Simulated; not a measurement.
# Rb₂SnCl₆: crystal structure

Rb₂SnCl₆, cubic, space group Fm3̄m (No. 225); a = 9.775 Å. Cell and atoms were relaxed with LDA.

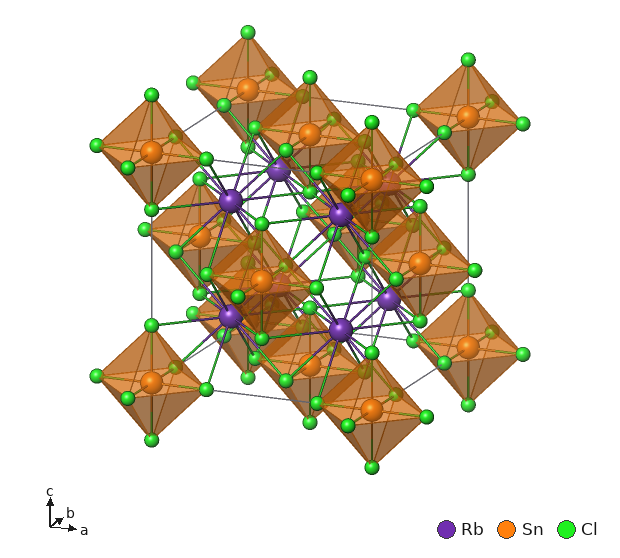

The Sn atoms sit inside the shaded polyhedra. The frame is the conventional cell. Atoms beyond the cell are drawn where they complete the neighbours of those inside.

Each Rb has twelve Cl neighbours, 3.46 Å away, at the corners of a regular cuboctahedron. Each Sn has six Cl neighbours, 2.43 Å away, at the corners of a regular octahedron. The RbCl₁₂ cuboctahedra share faces and corners with one another. No two SnCl₆ octahedra have an atom in common. Each Cl is bound to four Rb and one Sn. The bonds link all atoms into one three-dimensional net.

The conventional cell holds 4 formula units in 934.0 Å³, which makes a density of 3.57 g/cm³. Whether Rb₂SnCl₆ takes this structure at room conditions isn't tested here.

The run (cell relaxation, LDA, Rb2SnCl6, 9 atoms, k-mesh 5×5×5, cutoff 420 eV) took 35 s on 1 thread of Arm Neoverse V2, shared host.
